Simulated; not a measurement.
# How the valence spectrum of LuAl₃ changes with photon energy

LuAl₃ (space group Pm3̄m, No. 221), a = 4.169 Å. Computed with LDA (a plane-wave cutoff of 420 eV and 8 × 8 × 8 k-points); the density of states was taken on 12 × 12 × 12 k-points. Each shell's density of states is weighted with its atomic cross section and its angular factor (linearly polarised light, analyser at 30°) and broadened (Gaussian of 0.45 eV, Lorentzian of 0.1 eV).

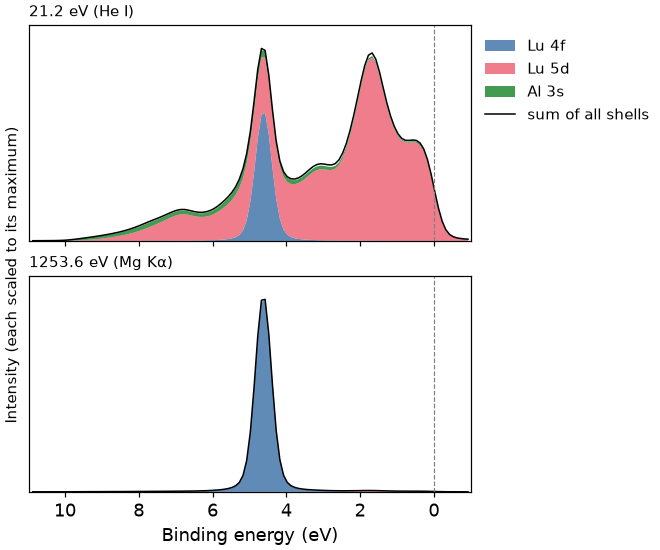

At 21.2 eV the plotted intensity is mainly Lu 5d (81 %) with Lu 4f (12 %). At 1253.6 eV the plotted intensity is almost purely Lu 4f (96 %). The share of Lu 4f grows the most on going to the higher photon energy. Between 21.2 and 1253.6 eV the cross section per electron falls by a factor of 3200 for Lu 5d and of 8.3 for Lu 4f.

The levels are Kohn–Sham ones, so measured peaks can lie elsewhere, and satellites and background are missing. LDA puts filled localised shells such as Lu 4f too close to the Fermi level. Spin–orbit coupling is left out; it splits the Lu 4f level in two, over 1 eV apart. LDA also puts this level too high.

Run time: 3.5 s on 4 threads of Intel Xeon Platinum 8375C at 2.90GHz (Ice Lake), shared host (SCF, states at listed k-points, bands and DOS, LDA, LuAl3, 4 atoms, k-mesh 8×8×8, cutoff 420 eV, dense mesh 12×12×12).
